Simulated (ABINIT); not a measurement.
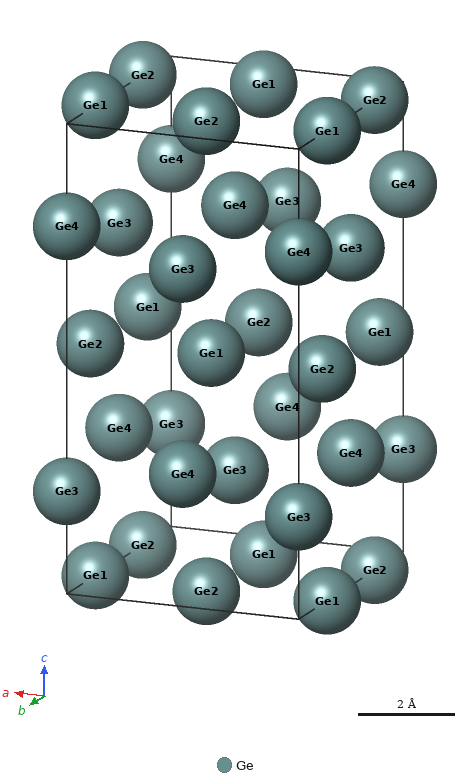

The structure as given in the input (spheres-only view of the cell 4 times as large as that of the calculation, set on its symmetry axes, seen at an oblique angle; atoms are numbered from 1 in the order of the input). An atom can appear more than once, as a periodic image.

Optical-spectrum calculation of Ge (part 1 of 2)

- system: Ge (Fmmm, 4 atoms in the cell)
- method: Kohn-Sham DFT of a periodic cell, PBEsol, PseudoDojo NC SR PBEsol v0.4.1 standard, no spin polarisation (ABINIT 10.8.3)

The structure derives from a Materials Project entry.

### The input
```
# Datasets
ndtset 3

# Pseudopotentials
pp_dirpath "./"
pseudos "Ge.upf"

# Structure
acell 3*1.0
rprim
     0.0000000000     5.4532582669     9.6672057953
     4.9709189016     0.0000000000     9.6672057953
     4.9709189016     5.4532582669     0.0000000000
ntypat 1
znucl 32
natom 4
typat 1 1 1 1
chkprim 0
chksymtnons 0
tolsym 1.0e-6
xred
   0.7264900000   0.2735100000   0.7264900000
   0.2735100000   0.7264900000   0.2735100000
   0.2181330000   0.2181330000   0.7818670000
   0.7818670000   0.7818670000   0.2181330000

# Plane-wave basis
ecut 1061.244064 eV

# k points
ngkpt 8 8 8
nshiftk 1
shiftk 0.0 0.0 0.0
istwfk *1

# Exchange and correlation
ixc -116133

# Bands and occupations
occopt 3
tsmear 0.05 eV

# SCF cycle
nstep 80

# Output
iomode 3
prteig 0
prtebands 0

# Dataset 1: ground state
nband1 34
tolvrs1 1.0e-12
prtden1 1
prtwf1 0
kptopt1 1

# Dataset 2: empty bands at fixed density
iscf2 -3
getden2 1
nband2 40
nbdbuf2 4
tolwfr2 1.0e-12
nstep2 120
prtden2 0
kptopt2 1

# Dataset 3: wave functions and velocity matrix elements in the full zone
optdriver3 8
wfk_task3 "wfk_optics_fullbz"
getwfk3 2
nband3 36
kptopt3 1
prtevk3 1
inclvkb3 2
```

### File optic.abi
```
&FILES
 ddkfile_1 = 'runo_DS3_1_EVK.nc',
 ddkfile_2 = 'runo_DS3_2_EVK.nc',
 ddkfile_3 = 'runo_DS3_3_EVK.nc',
 wfkfile = 'runo_DS3_WFK.nc'
/
&PARAMETERS
 broadening = 0.001837,
 domega = 0.002,
 maxomega = 0.8,
 scissor = 0.000000,
 tolerance = 0.002
/
&COMPUTATIONS
 num_lin_comp = 3,
 lin_comp = 11,22,33,
 num_nonlin_comp = 0
/
```

Command:
```bash
mpirun --bind-to none -np 4 abinit run.abi > log 2>&1
optic optic.abi > optic.log 2>&1
```

### Log
```
.Version 10.8.3 of ABINIT
 DATASET    1 : space group Fm m m (# 69); Bravais oF (face-center ortho.)
================================================================================
 Values of the parameters that define the memory need for DATASET  1.
     intxc =       0    ionmov =       0      iscf =       7    lmnmax =       6
     lnmax =       6     mgfft =      64  mpssoang =       3    mqgrid =    3001
     natom =       4  nloc_mem =       1    nspden =       1   nspinor =       1
    nsppol =       1      nsym =       8    n1xccc =    2501    ntypat =       1
    occopt =       3   xclevel =       2
       mpw =        6131          nfft =      262144          nkpt =          95
================================================================================
================================================================================

 DATASET    2 : space group Fm m m (# 69); Bravais oF (face-center ortho.)
================================================================================
 Values of the parameters that define the memory need for DATASET  2.
     intxc =       0    ionmov =       0      iscf =      -3    lmnmax =       6
     lnmax =       6     mgfft =      64  mpssoang =       3    mqgrid =    3001
     natom =       4  nloc_mem =       1    nspden =       1   nspinor =       1
    nsppol =       1      nsym =       8    n1xccc =    2501    ntypat =       1
    occopt =       3   xclevel =       2
       mpw =        6131          nfft =      262144          nkpt =          95
================================================================================
================================================================================

 DATASET    3 : space group Fm m m (# 69); Bravais oF (face-center ortho.)
================================================================================
 Values of the parameters that define the memory need for DATASET  3.
     intxc =       0    ionmov =       0      iscf =       7    lmnmax =       6
     lnmax =       6     mgfft =      64  mpssoang =       3    mqgrid =    3001
     natom =       4  nloc_mem =       1    nspden =       1   nspinor =       1
    nsppol =       1      nsym =       8    n1xccc =    2501    ntypat =       1
    occopt =       3   xclevel =       2
       mpw =        6131          nfft =      262144          nkpt =          95
================================================================================
================================================================================

--------------------------------------------------------------------------------
------------- Echo of variables that govern the present computation ------------
--------------------------------------------------------------------------------
 -outvars: echo values of preprocessed input variables --------
            acell      1.0000000000E+00  1.0000000000E+00  1.0000000000E+00 Bohr
              amu      7.26100000E+01
          chkprim           0
      chksymtnons           0
             ecut      3.90000000E+01 Hartree
           getden1          0
           getden2          1
           getden3          0
           getwfk1          0
           getwfk2          0
           getwfk3          2
             iscf1          7
             iscf2         -3
             iscf3          7
                       outvar_i_n : Printing only first  50 k-points.
              ixc     -116133
           jdtset        1    2    3
                       outvar_i_n : Printing only first  50 k-points.
         kptrlatt        8    0    0      0    8    0      0    0    8
          kptrlen      5.90311432E+01
            natom           4
            nband1         34
            nband2         40
            nband3         36
           nbdbuf1          0
           nbdbuf2          4
           nbdbuf3          0
           ndtset           3
            ngfft          64      64      64
             nkpt          95
            nstep1         80
            nstep2        120
            nstep3         80
             nsym           8
           ntypat           1
                       prtocc : prtvol=0, do not print more k-points.
                       prtocc : prtvol=0, do not print more k-points.
                       prtocc : prtvol=0, do not print more k-points.
           occopt           3
        optdriver1          0
        optdriver2          0
        optdriver3          8
           prtden1          1
           prtden2          0
           prtden3          1
        prtebands           0
           prteig           0
           prtevk1          0
           prtevk2          0
           prtevk3          1
            prtwf1          0
            prtwf2          1
            prtwf3          1
            rprim      0.0000000000E+00  5.4532582669E+00  9.6672057953E+00
                       4.9709189016E+00  0.0000000000E+00  9.6672057953E+00
                       4.9709189016E+00  5.4532582669E+00  0.0000000000E+00
          spgroup          69
           tolsym      1.00000000E-06
           tolvrs1     1.00000000E-12
           tolvrs2     0.00000000E+00
           tolvrs3     0.00000000E+00
           tolwfr1     0.00000000E+00
           tolwfr2     1.00000000E-12
           tolwfr3     0.00000000E+00
           tsmear      1.83746611E-03 Hartree
            typat      1  1  1  1
         wfk_task1          0
         wfk_task2          0
         wfk_task3          7
                       outvars : Printing only first  50 k-points.
           xangst      2.6304969982E+00  4.1929225024E+00  5.1156649965E+00
                       2.6304969982E+00  1.5785574937E+00  5.1156649965E+00
                       2.6304969982E+00  2.8857399981E+00  2.2317907054E+00
                       2.6304969982E+00  2.8857399981E+00  7.9995392877E+00
            xcart      4.9709189016E+00  7.9234751966E+00  9.6672057953E+00
                       4.9709189016E+00  2.9830413372E+00  9.6672057953E+00
                       4.9709189016E+00  5.4532582669E+00  4.2174732035E+00
                       4.9709189016E+00  5.4532582669E+00  1.5116938387E+01
             xred      7.2649000000E-01  2.7351000000E-01  7.2649000000E-01
                       2.7351000000E-01  7.2649000000E-01  2.7351000000E-01
                       2.1813300000E-01  2.1813300000E-01  7.8186700000E-01
                       7.8186700000E-01  7.8186700000E-01  2.1813300000E-01
            znucl       32.00000

================================================================================

 chkinp: Checking input parameters for consistency, jdtset=   1.

 chkinp: Checking input parameters for consistency, jdtset=   2.

 chkinp: Checking input parameters for consistency, jdtset=   3.

================================================================================
== DATASET  1 ==================================================================

--- !DatasetInfo
iteration_state: {dtset: 1, }
dimensions: {natom: 4, nkpt: 95, mband: 34, nsppol: 1, nspinor: 1, nspden: 1, mpw: 6131, }
cutoff_energies: {ecut:  39.0, pawecutdg:  -1.0, }
electrons: {nelect:   5.60000000E+01, charge:   0.00000000E+00, occopt:   3.00000000E+00, tsmear:   1.83746611E-03, }
meta: {optdriver: 0, ionmov: 0, optcell: 0, iscf: 7, paral_kgb: 0, }
...

 Real(R)+Recip(G) space primitive vectors, cartesian coordinates (Bohr,Bohr^-1):
 R(1)=  0.0000000  5.4532583  9.6672058  G(1)= -0.1005850  0.0916883  0.0517213
 R(2)=  4.9709189  0.0000000  9.6672058  G(2)=  0.1005850 -0.0916883  0.0517213
 R(3)=  4.9709189  5.4532583  0.0000000  G(3)=  0.1005850  0.0916883 -0.0517213
 Unit cell volume ucvol=  5.2411152E+02 bohr^3
 Angles (23,13,12)=  7.20575336E+01  6.87092048E+01  3.92332616E+01 degrees

 getcut: wavevector=  0.0000  0.0000  0.0000  ngfft=  64  64  64
         ecut(hartree)=     39.000   => boxcut(ratio)=   2.05153

--- Pseudopotential description ------------------------------------------------
- pspini: atom type   1  psp file is ./Ge.upf
  32.00000  14.00000  180301                  znucl, zion, pspdat
12 -116133 2 -1 1560                          pspcod,pspxc,lmax,lloc,mmax
     nproj     2     2     2

   6.91432303E+03                                ecore*ucvol(ha*bohr**3)
--------------------------------------------------------------------------------

================================================================================

--- !BeginCycle
iteration_state: {dtset: 1, }
solver: {iscf: 7, nstep: 80, nline: 4, wfoptalg: 0, }
tolerances: {tolvrs: 1.00E-12, }
...

     iter   Etot(hartree)      deltaE(h)  residm     vres2
 ETOT  1  -352.96652151903    -3.530E+02 9.009E-01 5.941E+02
 ETOT  2  -356.72170727989    -3.755E+00 4.532E-02 6.029E+02
 ETOT  3  -356.77075116804    -4.904E-02 1.485E-02 1.014E+02
 ETOT  4  -356.77697647375    -6.225E-03 2.728E-03 2.905E+01
 ETOT  5  -356.77943433906    -2.458E-03 3.085E-03 3.978E-01
 ETOT  6  -356.77946796025    -3.362E-05 9.150E-04 5.212E-03
 ETOT  7  -356.77946828615    -3.259E-07 1.054E-03 1.584E-03
 ETOT  8  -356.77946842125    -1.351E-07 5.126E-04 2.568E-05
 ETOT  9  -356.77946842349    -2.234E-09 4.873E-04 1.050E-07
 ETOT 10  -356.77946842350    -1.017E-11 2.455E-04 8.242E-10
 ETOT 11  -356.77946842349     3.411E-12 2.326E-04 4.141E-11
 ETOT 12  -356.77946842349     7.617E-12 2.539E-04 5.959E-13

 At SCF step   12       vres2   =  5.96E-13 < tolvrs=  1.00E-12 =>converged.

 Cartesian components of stress tensor (hartree/bohr^3)
  sigma(1 1)=  1.30629240E-04  sigma(3 2)=  0.00000000E+00
  sigma(2 2)=  1.07192738E-04  sigma(3 1)=  0.00000000E+00
  sigma(3 3)=  1.22058518E-04  sigma(2 1)=  0.00000000E+00

--- !ResultsGS
iteration_state: {dtset: 1, }
comment   : Summary of ground state results
lattice_vectors:
- [  0.0000000,   5.4532583,   9.6672058, ]
- [  4.9709189,   0.0000000,   9.6672058, ]
- [  4.9709189,   5.4532583,   0.0000000, ]
lattice_lengths: [  11.09923,   10.87037,    7.37889, ]
lattice_angles: [ 72.058,  68.709,  39.233, ] # degrees, (23, 13, 12)
lattice_volume:   5.2411152E+02
convergence: {deltae:  7.617E-12, res2:  5.959E-13, residm:  2.539E-04, diffor: null, }
etotal    :  -3.56779468E+02
entropy   :   0.00000000E+00
fermie    :   1.84884951E-01
cartesian_stress_tensor: # hartree/bohr^3
- [  1.30629240E-04,   0.00000000E+00,   0.00000000E+00, ]
- [  0.00000000E+00,   1.07192738E-04,   0.00000000E+00, ]
- [  0.00000000E+00,   0.00000000E+00,   1.22058518E-04, ]
pressure_GPa:  -3.5293E+00
xred      :
- [  7.2649E-01,   2.7351E-01,   7.2649E-01, Ge]
- [  2.7351E-01,   7.2649E-01,   2.7351E-01, Ge]
- [  2.1813E-01,   2.1813E-01,   7.8187E-01, Ge]
- [  7.8187E-01,   7.8187E-01,   2.1813E-01, Ge]
cartesian_forces: # hartree/bohr
- [  1.49277858E-20,   1.48825131E-04,  -8.40144759E-21, ]
- [ -8.15152217E-21,  -1.48825131E-04,   8.40144759E-21, ]
- [  2.94970583E-20,   4.09680515E-20,   6.88916647E-04, ]
- [ -3.62733219E-20,  -4.09680515E-20,  -6.88916647E-04, ]
force_length_stats: {min:   1.48825131E-04, max:   6.88916647E-04, mean:   4.18870889E-04, }
...

 Integrated electronic density in atomic spheres:
```

Cost: the ABINIT run behind this (4 atoms in its input) took 9.4 min of wall time on 4 MPI ranks of Arm Neoverse V1. The host was shared with other jobs, which can slow a run.
